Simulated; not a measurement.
# NH (triplet): correlated methods under varied settings at distance N1–H2 = 1.153 Å

What do other methods and options give for NH (triplet) at this geometry, and how long do they take?

Program: an electronic-structure code, Gaussian basis. Level of theory: the settings change from run to run. These are calculated values, not measurements.

16 further runs of the same task are left out: 1 for a known fault of the program, 12 that didn't finish, 3 set aside as unsound or not needed.

### Step 1. The geometry

The geometry derives from a PBE0/def2-TZVP stationary point (not a proven minimum). One bond is set to the value named and the two fragments are kept rigid.

2 atoms, charge 0, spin multiplicity 3.

Atoms are counted from 1 here; the program's logs count them from 0.

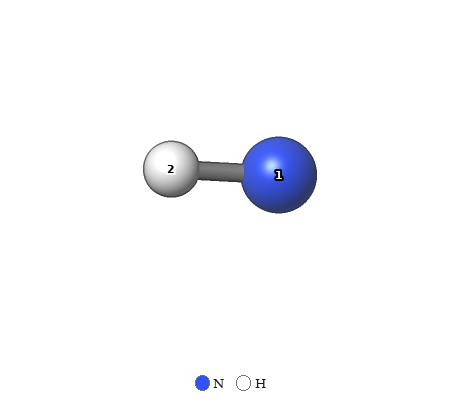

The geometry (nitrogen blue, hydrogen white); atoms are numbered from 1 in the order of the file.

### Step 2. CCSD on ROHF/STO-3G

Contents of in.yaml:

```yaml
crystal:
  periodic: [false, false, false]
  atoms:
    - {symbol: N, position_ang: [0.000000, 0.000000, 0.000000]}
    - {symbol: H, position_ang: [0.000000, 0.000000, 1.153000]}
basis:
  gaussian: {orbitals: STO-3G}
magnetization: {spin_polarized: false, initial_magnetization: 2}
correlation: {method: ccsd, electrons: outside_noble_gas}
scf: {lower_state_search: full}
```

On the command line:

```console
dft run in.yaml --threads 1 --pin off --events-out ev --progress --plain --max-ram 2393MiB
```

Output:

```text
Functional definition: HF
  name "HF"
  cite "Fock, Z. Phys. 61, 126 (1930) doi:10.1007/BF01340294"
  parent pbe
  exchange = exact_x
  correlation = 0
71 factors; integrals over basis functions are off by at most 8.7e-6 eV
mean field evaluation 1: about -1476.2887 eV, gradient 3.8e0 eV
mean field evaluation 2: about -1476.2958 eV, gradient 3.9e0 eV
mean field evaluation 4: about -1476.3558 eV, gradient 3.9e-2 eV
mean field evaluation 8: about -1476.3558 eV, gradient 6.2e-6 eV
mean field evaluation 16: about -1447.2219 eV, gradient 1.1e1 eV
mean field evaluation 32: about -1476.3425 eV, gradient 9.8e-1 eV
mean field -1476.35575564 eV, -54.2550733099 hartree, gradient 6.2e-6 eV, S^2 2.000000; 4 other end points of the search recorded, 0 dependent functions left out
mean field evaluation 64: about -1476.4919 eV, gradient 1.7e-4 eV
1 core orbitals not correlated: weight in the atoms' cores, before any rotation towards them, 1.000 or more for the frozen orbitals, at most 0.000 for the correlated occupied ones
reference -1476.35575564 eV, -54.2550733099 hartree; 4, 2 occupied and 1, 3 virtual orbitals, 71 factors
second order -0.50157275 eV of doubles, -0.05623364 eV of singles
cycle   1  -0.77427336 eV  change   -2.1e-1 eV  update   4.0e-2
cycle   2  -0.91707711 eV  change   -1.4e-1 eV  update   1.8e-2
cycle   3  -0.92268126 eV  change   -5.6e-3 eV  update   5.3e-3
cycle   4  -0.92777105 eV  change   -5.1e-3 eV  update   2.0e-3
cycle   5  -0.92711409 eV  change    6.6e-4 eV  update   9.8e-4
cycle   6  -0.92826548 eV  change   -1.2e-3 eV  update   2.6e-4
cycle   7  -0.92789725 eV  change    3.7e-4 eV  update   4.7e-5
cycle   8  -0.92811245 eV  change   -2.2e-4 eV  update   1.8e-5
cycle   9  -0.92797767 eV  change    1.3e-4 eV  update   1.1e-5
cycle  10  -0.92802176 eV  change   -4.4e-5 eV  update   5.2e-6
cycle  11  -0.92802105 eV  change    7.0e-7 eV  update   1.2e-7
Total energy: -1477.28377670 eV, -54.2891774546 hartree
```

It took 0.12 s on 1 thread of Arm Neoverse N1, shared host.

From the report: correlation -0.9280 eV; T1 0.020; largest double amplitude 0.12.

### Step 3. CCSD on UHF/pcseg-2

Contents of in.yaml:

```yaml
crystal:
  periodic: [false, false, false]
  atoms:
    - {symbol: N, position_ang: [0.000000, 0.000000, 0.000000]}
    - {symbol: H, position_ang: [0.000000, 0.000000, 1.153000]}
basis:
  gaussian: {orbitals: pcseg-2}
magnetization: {spin_polarized: true, initial_magnetization: 2}
hamiltonian: {pseudopotentials: {relativity: none}}
correlation: {method: ccsd, electrons: outside_noble_gas}
output: {forces: true}
```

Launched as before.

Output:

```text
Functional definition: HF
  name "HF"
  cite "Fock, Z. Phys. 61, 126 (1930) doi:10.1007/BF01340294"
  parent pbe
  exchange = exact_x
  correlation = 0
260 factors; integrals over basis functions are off by at most 8.9e-4 eV
mean field evaluation 1: about -1495.4115 eV, gradient 8.0e0 eV
mean field evaluation 2: about -1495.4123 eV, gradient 8.0e0 eV
mean field evaluation 4: about -1495.7994 eV, gradient 7.8e-1 eV
mean field evaluation 8: about -1495.8055 eV, gradient 9.4e-4 eV
mean field evaluation 16: about -1495.8055 eV, gradient 2.3e-6 eV
mean field -1495.80546459 eV, -54.9698369303 hartree, gradient 2.3e-6 eV, S^2 2.023230; 0 other end points of the search recorded, 0 dependent functions left out
1 core orbitals not correlated: weight in the atoms' cores, before any rotation towards them, 1.000 or more for the frozen orbitals, at most 0.000 for the correlated occupied ones
reference -1495.80546459 eV, -54.9698369303 hartree; 4, 2 occupied and 39, 41 virtual orbitals, 260 factors
second order -3.68643278 eV of doubles, -0.00000000 eV of singles
cycle   1  -4.07401674 eV  change   -3.9e-1 eV  update   4.0e-2
cycle   2  -4.22423651 eV  change   -1.5e-1 eV  update   1.7e-2
cycle   3  -4.23698961 eV  change   -1.3e-2 eV  update   5.8e-3
cycle   4  -4.23759439 eV  change   -6.0e-4 eV  update   2.4e-3
cycle   5  -4.23856751 eV  change   -9.7e-4 eV  update   1.2e-3
cycle   6  -4.23905408 eV  change   -4.9e-4 eV  update   4.7e-4
cycle   7  -4.23912499 eV  change   -7.1e-5 eV  update   1.6e-4
cycle   8  -4.23908804 eV  change    3.7e-5 eV  update   5.9e-5
cycle   9  -4.23908460 eV  change    3.4e-6 eV  update   1.7e-5
cycle  10  -4.23908528 eV  change   -6.8e-7 eV  update   5.0e-6
cycle  11  -4.23908452 eV  change    7.6e-7 eV  update   1.8e-6
the calculation of the forces begins
Total energy: -1500.04454911 eV, -55.1256204132 hartree
Atom 0 at     0.000000     0.000000     0.000000 Å, force     0.000000     0.000000     3.050301 eV/Å
Atom 1 at     0.000000     0.000000     1.153000 Å, force     0.000000    -0.000000    -3.050301 eV/Å
Dipole moment:    -0.000000    -0.000000     0.313216 e Å
```

Run time: 1.9 s. Hardware: 1 thread of Arm Neoverse N1, shared host.

From the report: ⟨S²⟩ of the determinant 2.023 (pure triplet: 2.00); correlation -4.2391 eV; T1 0.013; largest double amplitude 0.05.

### Step 4. CCSDT on ROHF/6-31G*

Contents of in.yaml:

```yaml
crystal:
  periodic: [false, false, false]
  atoms:
    - {symbol: N, position_ang: [0.000000, 0.000000, 0.000000]}
    - {symbol: H, position_ang: [0.000000, 0.000000, 1.153000]}
basis:
  gaussian: {orbitals: "6-31G*"}
magnetization: {spin_polarized: false, initial_magnetization: 2}
correlation: {method: ccsdt, electrons: all, diis_vectors: 1}
```

Same command.

Output:

```text
Functional definition: HF
  name "HF"
  cite "Fock, Z. Phys. 61, 126 (1930) doi:10.1007/BF01340294"
  parent pbe
  exchange = exact_x
  correlation = 0
265 factors; integrals over basis functions are off by at most 3.3e-8 eV
mean field evaluation 1: about -1494.6932 eV, gradient 8.8e0 eV
mean field evaluation 2: about -1494.6932 eV, gradient 8.8e0 eV
mean field evaluation 4: about -1495.0368 eV, gradient 5.6e-1 eV
mean field evaluation 8: about -1495.0389 eV, gradient 3.8e-6 eV
mean field -1495.03890831 eV, -54.9416665068 hartree, gradient 9.0e-6 eV, S^2 2.000000; 0 other end points of the search recorded, 0 dependent functions left out
mean field evaluation 16: about -1494.8999 eV, gradient 7.8e0 eV
reference -1495.03890831 eV, -54.9416665068 hartree; 5, 3 occupied and 12, 14 virtual orbitals, 265 factors
second order -2.93064361 eV of doubles, -0.12007724 eV of singles
cycle   1  -3.47017211 eV  change   -4.2e-1 eV  update   4.1e-2
cycle   2  -3.65966841 eV  change   -1.9e-1 eV  update   1.8e-2
cycle   3  -3.67319163 eV  change   -1.4e-2 eV  update   6.4e-3
cycle   4  -3.67627869 eV  change   -3.1e-3 eV  update   3.4e-3
cycle   5  -3.67524498 eV  change    1.0e-3 eV  update   1.8e-3
cycle   6  -3.67488222 eV  change    3.6e-4 eV  update   1.1e-3
cycle   7  -3.67462371 eV  change    2.6e-4 eV  update   6.8e-4
cycle   8  -3.67478408 eV  change   -1.6e-4 eV  update   3.2e-4
cycle   9  -3.67479231 eV  change   -8.2e-6 eV  update   1.5e-4
cycle  10  -3.67480774 eV  change   -1.5e-5 eV  update   7.4e-5
cycle  11  -3.67478042 eV  change    2.7e-5 eV  update   3.5e-5
cycle  12  -3.67476884 eV  change    1.2e-5 eV  update   2.0e-5
cycle  13  -3.67475391 eV  change    1.5e-5 eV  update   1.3e-5
cycle  14  -3.67474680 eV  change    7.1e-6 eV  update   7.9e-6
cycle  15  -3.67474097 eV  change    5.8e-6 eV  update   5.0e-6
cycle  16  -3.67473905 eV  change    1.9e-6 eV  update   3.0e-6
cycle  17  -3.67473751 eV  change    1.5e-6 eV  update   1.7e-6
cycle  18  -3.67473750 eV  change    6.0e-9 eV  update   9.0e-7
Total energy: -1498.71364582 eV, -55.0767106191 hartree
```

It took 1.2 s on 1 thread of Arm Neoverse N1, shared host.

From the report: correlation -3.6747 eV; T1 0.018; largest double amplitude 0.08.

### Step 5. HF/x2c-TZVPPall

Contents of in.yaml:

```yaml
crystal:
  periodic: [false, false, false]
  atoms:
    - {symbol: N, position_ang: [0.000000, 0.000000, 0.000000]}
    - {symbol: H, position_ang: [0.000000, 0.000000, 1.153000]}
basis:
  gaussian: {orbitals: x2c-TZVPPall}
magnetization: {spin_polarized: false, initial_magnetization: 2}
hamiltonian: {xc: hf}
accuracy: high
output: {forces: true, orbitals: {seedname: orbitals}}
```

Launched as before.

Output:

```text
Functional definition: HF
  name "HF"
  cite "Fock, Z. Phys. 61, 126 (1930) doi:10.1007/BF01340294"
  parent pbe
  exchange = exact_x
  correlation = 0
605 factors; integrals over basis functions are off by at most 3.4e-9 eV
mean field evaluation 1: about -1496.0620 eV, gradient 8.8e0 eV
mean field evaluation 2: about -1496.0618 eV, gradient 8.8e0 eV
mean field evaluation 4: about -1496.4643 eV, gradient 8.4e-1 eV
mean field evaluation 8: about -1496.4681 eV, gradient 5.6e-4 eV
mean field -1496.46805819 eV, -54.9941867960 hartree, gradient 1.7e-8 eV, S^2 2.000000; 0 other end points of the search recorded, 0 dependent functions left out
the calculation of the forces begins
reference -1496.46805819 eV, -54.9941867960 hartree; 5, 3 occupied and 40, 42 virtual orbitals, 605 factors
Total energy: -1496.46805819 eV, -54.9941867960 hartree
Relativity: scalar
Atom 0 at     0.000000     0.000000     0.000000 Å, force    -0.000000     0.000000     3.911765 eV/Å
Atom 1 at     0.000000     0.000000     1.153000 Å, force     0.000000    -0.000000    -3.911765 eV/Å
Dipole moment:    -0.000000     0.000000     0.325397 e Å
```

Wall time 0.51 s (1 thread of Arm Neoverse N1, shared host).

### Step 6. NEVPT2(4,10)/cc-pVDZ

Contents of in.yaml:

```yaml
crystal:
  periodic: [false, false, false]
  atoms:
    - {symbol: N, position_ang: [0.000000, 0.000000, 0.000000]}
    - {symbol: H, position_ang: [0.000000, 0.000000, 1.153000]}
basis:
  gaussian: {orbitals: cc-pVDZ}
magnetization: {spin_polarized: false, initial_magnetization: 2}
correlation: {method: sc_nevpt2, electrons: outside_noble_gas, active_space: {window: {electrons: 4, orbitals: 10}}}
```

Launched as before.

Output:

```text
Functional definition: HF
  name "HF"
  cite "Fock, Z. Phys. 61, 126 (1930) doi:10.1007/BF01340294"
  parent pbe
  exchange = exact_x
  correlation = 0
182 factors; integrals over basis functions are off by at most 9.9e-4 eV
mean field evaluation 1: about -1494.9381 eV, gradient 8.4e0 eV
mean field evaluation 2: about -1494.9381 eV, gradient 8.4e0 eV
mean field evaluation 4: about -1495.2686 eV, gradient 5.5e-1 eV
mean field evaluation 8: about -1495.2708 eV, gradient 1.2e-4 eV
mean field -1495.27080944 eV, -54.9501887159 hartree, gradient 7.9e-7 eV, S^2 2.000000; 0 other end points of the search recorded, 0 dependent functions left out
reference -1495.27080944 eV, -54.9501887159 hartree; 5, 3 occupied and 14, 16 virtual orbitals, 182 factors
state -1496.89959054 eV, -55.0100453173 hartree
state -1496.89959054 eV, -55.0100453173 hartree; corrected -1498.64386571 eV, -55.0741462476 hartree
state -1496.89283569 eV, -55.0097970810 hartree
state -1496.89283569 eV, -55.0097970810 hartree; corrected -1498.63933411 eV, -55.0739797142 hartree
state -1496.89959054 eV, -55.0100453173 hartree; corrected -1498.64386571 eV, -55.0741462476 hartree
the orbitals are reached from a further start. From the first start the search ends at -1496.89282185 eV, -55.0097965725 hartree
Total energy: -1498.64386571 eV, -55.0741462476 hartree
```

Run time: 8.5 s. Hardware: 1 thread of Arm Neoverse N1, shared host.

From the report: 504 determinants; active occupations 1.95, 0.99, 0.99, 0.04, 0.00, 0.00, 0.00, 0.00, 0.00, 0.00.

### Step 7. All runs side by side

| level | correlated | functions | energy (eV) | time |
| --- | --- | --- | --- | --- |
| CCSD on ROHF/STO-3G | outside noble gas | 6 | -1477.2838 | 0.12 s |
| CCSD on UHF/pcseg-2 | outside noble gas | 44 | -1500.0445 | 1.9 s |
| CCSDT on ROHF/6-31G* | all | 17 | -1498.7136 | 1.2 s |
| HF/x2c-TZVPPall |  | 45 | -1496.4681 | 0.51 s |
| NEVPT2(4,10)/cc-pVDZ | outside noble gas | 19 | -1498.6439 | 8.5 s |

### Step 8. What came out

| quantity | value |
| --- | --- |
| runs | 5 |
| quickest | CCSD on ROHF/STO-3G, 0.12 s |
| slowest | NEVPT2(4,10)/cc-pVDZ, 8.5 s |

In words: Total energies in different bases, with other cores or another treatment of relativity can't be set against each other. NEVPT2(4,10)/cc-pVDZ took 71 times as long as CCSD on ROHF/STO-3G; the jobs differ in more than the method.
